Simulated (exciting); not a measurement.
# The N K absorption edge of Li₅NCl₂: the core exciton

Li₅NCl₂, trigonal, space group R3̄m (No. 166), with a = 3.615 Å and c = 28.452 Å. The absorbing N atom has eight Li at 1.91 to 2.10 Å as nearest neighbours. The N K edge comes from the Bethe–Salpeter equation on LDA bands in exciting, an all-electron program, with 37 empty bands on 3 × 3 × 3 k-points and a Lorentzian half width of 0.45 eV. One curve leaves out the interaction between the excited electron and the core hole.

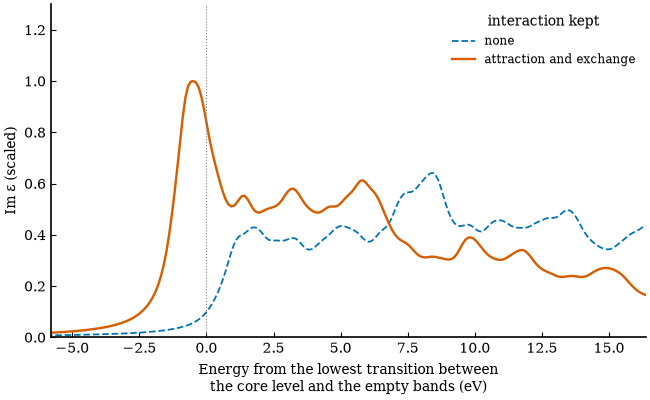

In the range drawn the curve without any interaction is highest at 8.4 eV, the one with the full interaction at −0.5 eV. Of the absorption drawn, the part below 3 eV rises from 16 to 39 %: the attraction between the electron and the hole moves weight down. The maximum at −0.5 eV lies under the onset: there the electron is bound to the core hole. On 27 k-points such energies aren't converged. With 27 k-points the small features at higher energy aren't all real. The structure is taken as given: this run doesn't tell whether it is the form that the compound takes at room conditions.

Values given without a source come from calculations.

Wall times in the study that this comes from, which may hold more runs than are used here (exciting, LDA, LAPW, Li5NCl2, 8 atoms, k-mesh 3×3×3), on shared hosts:

| run | empty bands | hardware | runs | wall time |
| --- | --- | --- | --- | --- |
| SCF | – | 4 MPI ranks of Arm Neoverse V2 | 2 | 64 to 68 s each |
| core-level BSE | 37 | 4 MPI ranks of Arm Neoverse V2 | 1 | 22 min |
| independent-particle core spectrum, from stored matrix elements | 37 | 4 threads of Arm Neoverse V2 | 1 | 1.5 s |

Each time is that of one step. Some steps read the files of earlier runs, which need not all be listed here.
